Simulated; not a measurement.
# Molecular dynamics, with input and output: CH$_{8}$FNSi$_{2}$

CH$_{8}$FNSi$_{2}$, SMILES C[SiH2]N[SiH2]F, computed with RKS PBE-d3bj/def2-SVP.

The geometry comes from this level: PBE0-D4/def2-TZVP. Figures and captions count atoms from 1; the log counts them from 0 in places.

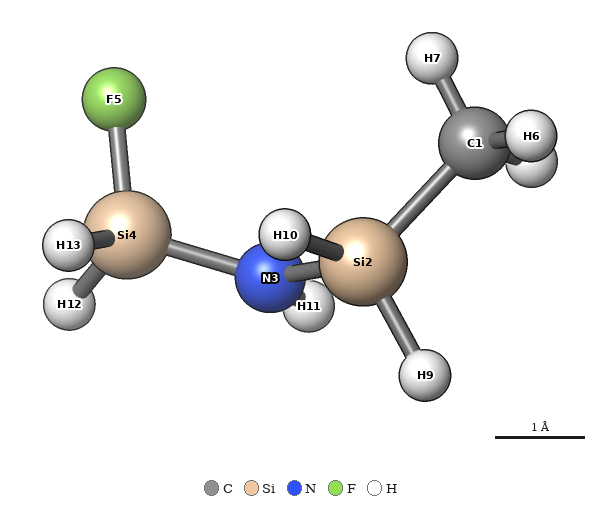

**Figure 1.** The starting structure (ball-and-stick view, seen at a tilt; atoms are numbered from 1 in the order of the input).

## Input file
```yaml
crystal:
  periodic: [false, false, false]
  atoms:
    - {symbol: C, position_ang: [-0.468814, -0.072976, 2.087036]}
    - {symbol: Si, position_ang: [0.178081, 0.872145, 0.616750]}
    - {symbol: N, position_ang: [-0.408189, 0.251678, -0.897153]}
    - {symbol: Si, position_ang: [0.435229, -0.671669, -2.054280]}
    - {symbol: F, position_ang: [0.418196, -2.240155, -1.720944]}
    - {symbol: H, position_ang: [-0.073030, 0.344800, 3.016832]}
    - {symbol: H, position_ang: [-0.177588, -1.124346, 2.030475]}
    - {symbol: H, position_ang: [-1.559760, -0.024621, 2.137074]}
    - {symbol: H, position_ang: [-0.215090, 2.302678, 0.747290]}
    - {symbol: H, position_ang: [1.659240, 0.772835, 0.542328]}
    - {symbol: H, position_ang: [-1.401052, 0.351136, -1.060605]}
    - {symbol: H, position_ang: [-0.223628, -0.529457, -3.372902]}
    - {symbol: H, position_ang: [1.856907, -0.266650, -2.057103]}
basis:
  gaussian: {orbitals: def2-SVP}
hamiltonian: {xc: {name: PBE}, dispersion: d3bj}
md: {timestep: 0.5 fs, n_steps: 30, ensemble: nvt_langevin, temperature: 500, initial_velocities: maxwell_boltzmann, friction: 0.01, seed: 982}
```

Machine: 4 threads of INTEL XEON PLATINUM @ 2.30GHz, 23 GiB of memory available, shared host.

Launched with:
```bash
dft run in.yaml --threads 4 --pin off --events-out ev --progress --plain --max-ram 10444MiB
```

## The program's output
```
Functional definition: PBE
  name "PBE"
  cite "Perdew, Burke & Ernzerhof, Phys. Rev. Lett. 77, 3865 (1996) doi:10.1103/PhysRevLett.77.3865"
  parent pbe
  parameter kappa = 0.804
  parameter beta = 0.06672455060314922
  exchange = pbe_x(kappa = kappa, mu = beta*pi^2/3)
  correlation = pbe_c(beta = beta)
1334 factors; their error is unknown
mean field evaluation 1: about -21095.1515 eV, gradient 8.1e1 eV
mean field evaluation 2: about -21061.4595 eV, gradient 1.4e2 eV
mean field evaluation 4: about -21108.8049 eV, gradient 1.2e1 eV
mean field evaluation 8: about -21109.1150 eV, gradient 2.7e-1 eV
mean field evaluation 16: about -21109.0243 eV, gradient 1.5e-4 eV
mean field -21109.02428642 eV, -775.7423343155 hartree, gradient 4.2e-5 eV, S^2 0.000000; 0 other end points of the search recorded, 0 dependent functions left out
the calculation of the forces begins
reference -21109.02432782 eV, -775.7423358368 hartree; 29, 29 occupied and 89, 89 virtual orbitals, 1334 factors
md step     0: t =     0.00 fs  T =   461.5 K  F+E_penalty+E_count = -21109.30859678 eV  E_kin = 0.775560 eV  (27 SCF iters)
these checks for a lower state are left out or cut short: starts, cluster_reference, orbital_swaps, neighbouring_geometries, increment
1334 factors; their error is unknown
mean field -21109.03215870 eV, -775.7426236163 hartree, gradient 2.5e-5 eV, S^2 0.000000; 0 other end points of the search recorded, 0 dependent functions left out
the calculation of the forces begins
reference -21109.03220011 eV, -775.7426251381 hartree; 29, 29 occupied and 89, 89 virtual orbitals, 1334 factors
md step     1: t =     0.50 fs  T =   499.8 K  F+E_penalty+E_count = -21109.31630857 eV  E_kin = 0.839865 eV  (29 SCF iters)
[... from here on the SCF iterations and repeated set-up lines of each step are left out, up to the last step ...]
md step     2: t =     1.00 fs  T =   476.9 K  F+E_penalty+E_count = -21109.29784467 eV  E_kin = 0.801401 eV  (30 SCF iters)
md step     3: t =     1.50 fs  T =   466.1 K  F+E_penalty+E_count = -21109.25613540 eV  E_kin = 0.783146 eV  (30 SCF iters)
md step     4: t =     2.00 fs  T =   429.4 K  F+E_penalty+E_count = -21109.19923697 eV  E_kin = 0.721605 eV  (31 SCF iters)
md step     5: t =     2.50 fs  T =   402.7 K  F+E_penalty+E_count = -21109.13376281 eV  E_kin = 0.676622 eV  (31 SCF iters)
md step     6: t =     3.00 fs  T =   351.7 K  F+E_penalty+E_count = -21109.06565231 eV  E_kin = 0.591022 eV  (30 SCF iters)
md step     7: t =     3.50 fs  T =   327.6 K  F+E_penalty+E_count = -21109.00398093 eV  E_kin = 0.550437 eV  (32 SCF iters)
md step     8: t =     4.00 fs  T =   305.9 K  F+E_penalty+E_count = -21108.95336769 eV  E_kin = 0.514034 eV  (31 SCF iters)
md step     9: t =     4.50 fs  T =   310.7 K  F+E_penalty+E_count = -21108.91677183 eV  E_kin = 0.522062 eV  (31 SCF iters)
md step    10: t =     5.00 fs  T =   274.4 K  F+E_penalty+E_count = -21108.89591190 eV  E_kin = 0.461060 eV  (31 SCF iters)
md step    11: t =     5.50 fs  T =   281.1 K  F+E_penalty+E_count = -21108.89282102 eV  E_kin = 0.472362 eV  (31 SCF iters)
md step    12: t =     6.00 fs  T =   300.8 K  F+E_penalty+E_count = -21108.90145621 eV  E_kin = 0.505391 eV  (31 SCF iters)
md step    13: t =     6.50 fs  T =   309.2 K  F+E_penalty+E_count = -21108.91452880 eV  E_kin = 0.519642 eV  (31 SCF iters)
md step    14: t =     7.00 fs  T =   322.1 K  F+E_penalty+E_count = -21108.92517007 eV  E_kin = 0.541197 eV  (30 SCF iters)
md step    15: t =     7.50 fs  T =   308.0 K  F+E_penalty+E_count = -21108.92565667 eV  E_kin = 0.517548 eV  (31 SCF iters)
md step    16: t =     8.00 fs  T =   304.9 K  F+E_penalty+E_count = -21108.91935921 eV  E_kin = 0.512420 eV  (31 SCF iters)
md step    17: t =     8.50 fs  T =   313.1 K  F+E_penalty+E_count = -21108.91142419 eV  E_kin = 0.526115 eV  (29 SCF iters)
md step    18: t =     9.00 fs  T =   302.6 K  F+E_penalty+E_count = -21108.90522131 eV  E_kin = 0.508521 eV  (31 SCF iters)
md step    19: t =     9.50 fs  T =   301.3 K  F+E_penalty+E_count = -21108.90080006 eV  E_kin = 0.506273 eV  (31 SCF iters)
md step    20: t =    10.00 fs  T =   301.1 K  F+E_penalty+E_count = -21108.89737111 eV  E_kin = 0.506009 eV  (31 SCF iters)
md step    21: t =    10.50 fs  T =   329.0 K  F+E_penalty+E_count = -21108.89290366 eV  E_kin = 0.552907 eV  (31 SCF iters)
md step    22: t =    11.00 fs  T =   333.4 K  F+E_penalty+E_count = -21108.88765077 eV  E_kin = 0.560207 eV  (30 SCF iters)
md step    23: t =    11.50 fs  T =   348.6 K  F+E_penalty+E_count = -21108.88725728 eV  E_kin = 0.585701 eV  (30 SCF iters)
md step    24: t =    12.00 fs  T =   370.4 K  F+E_penalty+E_count = -21108.89038328 eV  E_kin = 0.622462 eV  (31 SCF iters)
md step    25: t =    12.50 fs  T =   390.9 K  F+E_penalty+E_count = -21108.89807269 eV  E_kin = 0.656825 eV  (31 SCF iters)
md step    26: t =    13.00 fs  T =   424.2 K  F+E_penalty+E_count = -21108.91271163 eV  E_kin = 0.712786 eV  (30 SCF iters)
md step    27: t =    13.50 fs  T =   428.0 K  F+E_penalty+E_count = -21108.93148354 eV  E_kin = 0.719128 eV  (31 SCF iters)
md step    28: t =    14.00 fs  T =   452.6 K  F+E_penalty+E_count = -21108.95161907 eV  E_kin = 0.760464 eV  (31 SCF iters)
md step    29: t =    14.50 fs  T =   457.0 K  F+E_penalty+E_count = -21108.96548311 eV  E_kin = 0.767985 eV  (29 SCF iters)
these checks for a lower state are left out or cut short: starts, cluster_reference, orbital_swaps, neighbouring_geometries, increment
1334 factors; their error is unknown
mean field -21108.68564341 eV, -775.7298894143 hartree, gradient 2.5e-5 eV, S^2 0.000000; 0 other end points of the search recorded, 0 dependent functions left out
the calculation of the forces begins
reference -21108.68568428 eV, -775.7298909161 hartree; 29, 29 occupied and 89, 89 virtual orbitals, 1334 factors
1334 factors; their error is unknown
mean field evaluation 256: about -21108.7743 eV, gradient 1.4e0 eV
mean field -21108.68564341 eV, -775.7298894143 hartree, gradient 2.5e-5 eV, S^2 0.000000; 1 other end points of the search recorded, 0 dependent functions left out
the calculation of the forces begins
reference -21108.68568428 eV, -775.7298909161 hartree; 29, 29 occupied and 89, 89 virtual orbitals, 1334 factors
md step    30: t =    15.00 fs  T =   460.6 K  F+E_penalty+E_count = -21108.96929103 eV  E_kin = 0.774028 eV  (29 SCF iters)
```

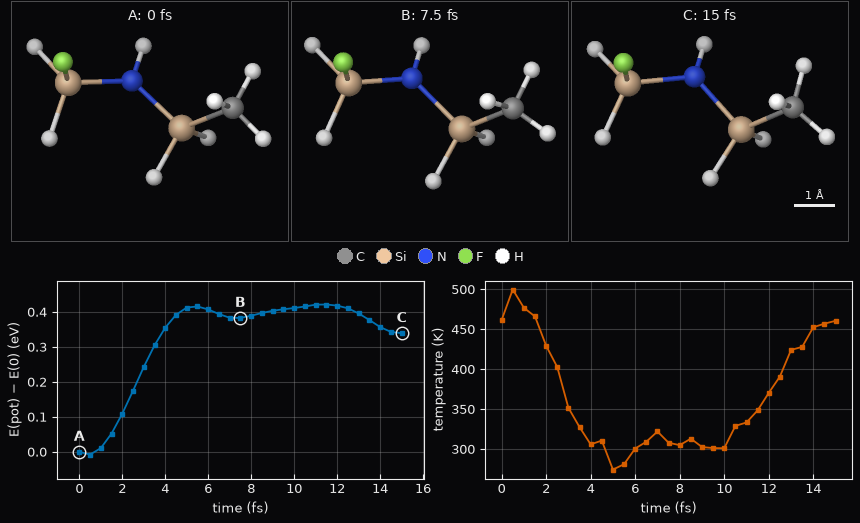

**Figure 2.** Frames of the molecular dynamics (ball-and-stick, seen at a tilt) above the curves, on which the letters mark them. The trajectory kept here has 31 frames over 15 fs. The temperature starts at 462 K, ranges from 274 to 500 K and averages 364 K over the second half. The potential energy ends 0.339 eV above its first value. After an unweighted best fit of the last frame on the first, the root-mean-square displacement is 0.12 Å, and H8 has moved furthest (0.23 Å).

```
Total energy: -21108.96933189 eV, -775.7403147738 hartree
Atom 0 at    -0.484878    -0.071801     2.062545 Å, force     0.452053    -2.245098     2.093618 eV/Å
Atom 1 at     0.185707     0.829043     0.648741 Å, force    -0.551225     1.155578    -1.618723 eV/Å
Atom 2 at    -0.524015     0.127887    -0.832100 Å, force     0.770256     0.354317    -0.245780 eV/Å
Atom 3 at     0.442987    -0.594573    -2.085107 Å, force     0.052702    -1.015704     0.831879 eV/Å
Atom 4 at     0.531690    -2.213471    -1.719209 Å, force     0.063439     0.330174    -0.268446 eV/Å
Atom 5 at    -0.142756     0.299317     3.095719 Å, force    -0.897995    -0.020926    -1.012875 eV/Å
Atom 6 at    -0.103878    -1.168383     2.091018 Å, force    -0.387701     1.211088    -0.357329 eV/Å
Atom 7 at    -1.593474    -0.177107     1.886491 Å, force     0.477440     0.330019     0.594539 eV/Å
Atom 8 at    -0.257226     2.281123     0.665541 Å, force     0.007617    -0.094843     0.221448 eV/Å
Atom 9 at     1.650621     0.892584     0.435950 Å, force     0.411855    -0.305946     0.084411 eV/Å
Atom 10 at    -1.503153     0.342215    -1.067775 Å, force     0.261555    -0.040512     0.095366 eV/Å
Atom 11 at    -0.208383    -0.440727    -3.374193 Å, force    -0.546121     0.068894    -0.766521 eV/Å
Atom 12 at     1.882970    -0.195087    -2.238760 Å, force    -0.113875     0.272959     0.348412 eV/Å
Dipole moment:    -0.231723     0.270380     0.207036 e Å
```

## Trajectory as extended XYZ (Å, eV, eV/Å), 8 of the 31 frames kept, from step=0 to step=30
```
13
Properties=species:S:1:pos:R:3:forces:R:3 step=0 time_fs=0.0 energy=-21109.30860 temperature=461.5
C    -0.4688   -0.0730    2.0870    0.0719   0.1005  -0.1367
Si    0.1781    0.8721    0.6168    0.1426   0.1760   0.3141
N    -0.4082    0.2517   -0.8972   -0.0180   0.1402   0.0025
Si    0.4352   -0.6717   -2.0543    0.2845   0.7132  -0.5768
F     0.4182   -2.2402   -1.7209   -0.0260  -1.4259   0.3162
H    -0.0730    0.3448    3.0168    0.1897   0.2036   0.4662
H    -0.1776   -1.1243    2.0305    0.1448  -0.5271  -0.0318
H    -1.5598   -0.0246    2.1371   -0.5409   0.0227   0.0293
H    -0.2151    2.3027    0.7473   -0.0829   0.3271   0.0447
H     1.6592    0.7728    0.5423    0.3210  -0.0166  -0.0135
H    -1.4011    0.3511   -1.0606   -0.6462   0.0661  -0.1079
H    -0.2236   -0.5295   -3.3729   -0.1660   0.0835  -0.3057
H     1.8569   -0.2666   -2.0571    0.3255   0.1368  -0.0006
13
Properties=species:S:1:pos:R:3:forces:R:3 step=4 time_fs=2.0 energy=-21109.19924 temperature=429.4
C    -0.4700   -0.0702    2.0815    0.2481   0.0437   1.1707
Si    0.1798    0.8649    0.6243   -0.0843   0.2804  -0.1346
N    -0.4200    0.2258   -0.9002   -1.0532   0.7882   0.5934
Si    0.4310   -0.6567   -2.0508    1.0594   0.1734  -1.9766
F     0.4299   -2.2358   -1.7246   -0.0041  -1.1329   0.2741
H    -0.1453    0.3839    3.0824    0.0870  -0.6254  -0.9511
H    -0.1456   -1.1299    1.9472   -0.1562   0.1657   0.4551
H    -1.5689   -0.0161    2.1402   -0.2978  -0.1755  -0.2443
H    -0.2300    2.2754    0.7549   -0.1711   0.6116  -0.0081
H     1.6582    0.8225    0.5340    0.3784  -0.1328  -0.0211
H    -1.4299    0.3581   -1.0902    0.4248  -0.0648   0.1197
H    -0.2563   -0.5428   -3.4317    0.3010   0.0829   0.6428
H     1.9253   -0.2740   -2.0924   -0.7321  -0.0145   0.0799
13
Properties=species:S:1:pos:R:3:forces:R:3 step=9 time_fs=4.5 energy=-21108.91677 temperature=310.7
C    -0.4696   -0.0636    2.0763   -0.5794  -0.5886   1.4528
Si    0.1789    0.8542    0.6348   -0.0622   0.9693  -0.7635
N    -0.4376    0.1960   -0.9018   -1.4415   1.3562   1.2654
Si    0.4277   -0.6372   -2.0515    1.4835  -0.6673  -2.8897
F     0.4457   -2.2288   -1.7262    0.0018  -0.7750   0.1981
H    -0.2201    0.3910    3.1130    0.3554  -0.8872  -1.2782
H    -0.1236   -1.1309    1.8566   -0.4375   0.7232   0.9523
H    -1.5970   -0.0141    2.1232    0.5073  -0.2981  -0.4530
H    -0.2560    2.2731    0.7521   -0.1172   0.3874  -0.0734
H     1.6724    0.8835    0.5242    0.0770  -0.2594   0.0007
H    -1.4498    0.3606   -1.1143    0.8487  -0.1419   0.2565
H    -0.2716   -0.5512   -3.4793    0.5178   0.1347   1.1570
H     1.9617   -0.2899   -2.1296   -1.1536   0.0467   0.1750
13
Properties=species:S:1:pos:R:3:forces:R:3 step=13 time_fs=6.5 energy=-21108.91453 temperature=309.2
C    -0.4724   -0.0603    2.0757   -1.1195  -0.8583   0.4800
Si    0.1764    0.8453    0.6440   -0.0660   1.7041  -1.2694
N    -0.4537    0.1773   -0.8987   -0.1908   1.2855   1.7486
Si    0.4275   -0.6232   -2.0558    1.2898  -1.2162  -2.7281
F     0.4601   -2.2232   -1.7257   -0.0183  -0.5484   0.1306
H    -0.2581    0.3680    3.0795    0.7160  -0.4472  -0.1456
H    -0.1155   -1.1004    1.8160   -0.3508   0.2701   1.0498
H    -1.6038   -0.0303    2.0994    0.5884  -0.2708  -0.4907
H    -0.2716    2.2902    0.7315   -0.0117  -0.0324  -0.0680
H     1.6815    0.9296    0.5142   -0.1686  -0.3745   0.0471
H    -1.4329    0.3515   -1.1166   -0.2801   0.0666   0.0512
H    -0.2581   -0.5446   -3.4717    0.3934   0.1721   0.9888
H     1.9372   -0.3084   -2.1498   -0.7817   0.2494   0.2058
13
Properties=species:S:1:pos:R:3:forces:R:3 step=17 time_fs=8.5 energy=-21108.91142 temperature=313.1
C    -0.4761   -0.0618    2.0763   -1.3472  -0.3371  -0.6117
Si    0.1758    0.8380    0.6512   -0.1325   2.2459  -1.6494
N    -0.4716    0.1622   -0.8892    0.9551   0.9820   1.7521
Si    0.4311   -0.6126   -2.0628    0.5097  -1.5699  -1.6445
F     0.4762   -2.2183   -1.7255   -0.0294  -0.4001   0.0712
H    -0.2635    0.3363    3.0399    0.9504   0.2502   1.3870
H    -0.1200   -1.0553    1.8336    0.1467  -1.1266   0.6771
H    -1.5892   -0.0587    2.0658    0.0791  -0.1565  -0.3959
H    -0.2854    2.3121    0.7050    0.1185  -0.4581  -0.0045
H     1.6918    0.9548    0.5059   -0.3822  -0.4489   0.0856
H    -1.4264    0.3422   -1.1271   -1.0777   0.2599  -0.0796
H    -0.2305   -0.5308   -3.4217   -0.0171   0.2151   0.2167
H     1.8798   -0.3206   -2.1694    0.2267   0.5441   0.1959
13
Properties=species:S:1:pos:R:3:forces:R:3 step=21 time_fs=10.5 energy=-21108.89290 temperature=329.0
C    -0.4840   -0.0634    2.0711   -0.1505  -0.0840   0.2423
Si    0.1778    0.8323    0.6548   -0.1181   2.3792  -1.8666
N    -0.4857    0.1476   -0.8740    0.2629   0.9807   1.1126
Si    0.4359   -0.6051   -2.0702   -0.3981  -1.8603  -0.0678
F     0.4923   -2.2151   -1.7237   -0.0242  -0.2623   0.0049
H    -0.2326    0.3247    3.0488    0.4797   0.1518   0.7510
H    -0.1184   -1.0574    1.8860    0.3026  -1.3222   0.3974
H    -1.5657   -0.0934    2.0147   -0.8612  -0.0281  -0.1747
H    -0.2824    2.3238    0.6879    0.1712  -0.6640   0.0656
H     1.6973    0.9557    0.4922   -0.4556  -0.4686   0.1211
H    -1.4591    0.3392   -1.1279   -0.0110   0.0680   0.1894
H    -0.1998   -0.5157   -3.3646   -0.6292   0.2700  -0.9376
H     1.8257   -0.3206   -2.1922    1.4315   0.8397   0.1625
13
Properties=species:S:1:pos:R:3:forces:R:3 step=26 time_fs=13.0 energy=-21108.91271 temperature=424.2
C    -0.4903   -0.0659    2.0645    1.1716  -1.3812   1.8941
Si    0.1830    0.8283    0.6533   -0.3794   1.9512  -1.8620
N    -0.5053    0.1344   -0.8528   -0.2633   0.8357   0.2258
Si    0.4409   -0.5982   -2.0804   -0.4764  -1.7419   1.2311
F     0.5134   -2.2144   -1.7210    0.0239   0.0609  -0.1397
H    -0.1758    0.3134    3.0937   -0.5135  -0.1823  -0.8933
H    -0.1015   -1.1245    1.9921   -0.2374   0.4474   0.0972
H    -1.5675   -0.1398    1.9382   -0.7444   0.1155   0.2099
H    -0.2681    2.3142    0.6710    0.1342  -0.5677   0.1609
H     1.6738    0.9271    0.4600   -0.0287  -0.3977   0.1240
H    -1.5042    0.3384   -1.1037    0.9909  -0.1570   0.3627
H    -0.1910   -0.4842   -3.3376   -0.9829   0.2501  -1.6171
H     1.8254   -0.2717   -2.2173    1.3053   0.7670   0.2064
13
Properties=species:S:1:pos:R:3:forces:R:3 step=30 time_fs=15.0 energy=-21108.96929 temperature=460.6
C    -0.4849   -0.0718    2.0625    0.4521  -2.2451   2.0936
Si    0.1857    0.8290    0.6487   -0.5512   1.1556  -1.6187
N    -0.5240    0.1279   -0.8321    0.7703   0.3543  -0.2458
Si    0.4430   -0.5946   -2.0851    0.0527  -1.0157   0.8319
F     0.5317   -2.2135   -1.7192    0.0634   0.3302  -0.2684
H    -0.1428    0.2993    3.0957   -0.8980  -0.0209  -1.0129
H    -0.1039   -1.1684    2.0910   -0.3877   1.2111  -0.3573
H    -1.5935   -0.1771    1.8865    0.4774   0.3300   0.5945
H    -0.2572    2.2811    0.6655    0.0076  -0.0948   0.2214
H     1.6506    0.8926    0.4360    0.4119  -0.3059   0.0844
H    -1.5032    0.3422   -1.0678    0.2616  -0.0405   0.0954
H    -0.2084   -0.4407   -3.3742   -0.5461   0.0689  -0.7665
H     1.8830   -0.1951   -2.2388   -0.1139   0.2730   0.3484
```

## Summary

```tsv
quantity	value
outcome	finished
mean temperature over the second half	364 K
trajectory	30 steps, 15 fs
ensemble	nvt_langevin
temperature in the input	500 K
time step	0.5 fs
potential energy (last step)	−21108.9693 eV
mean-field energy (last step)	−21108.6857 eV
dispersion energy (last step)	−0.2836 eV
SCF solution under orbital rotations (last step)	stable
largest force (length of the vector) (last step)	3.103 eV/Å
dipole moment (last step)	1.98 D
wall time	20 s (CPU time 72 s)
peak memory	0.5 GiB
```

So short a trajectory is not equilibrated. The logged temperature at the start can lie below the typed one, since it is counted over all degrees of freedom.

Hardware used: 4 threads of Intel Xeon Platinum 8581C. The machine was shared, and the program was a development build.
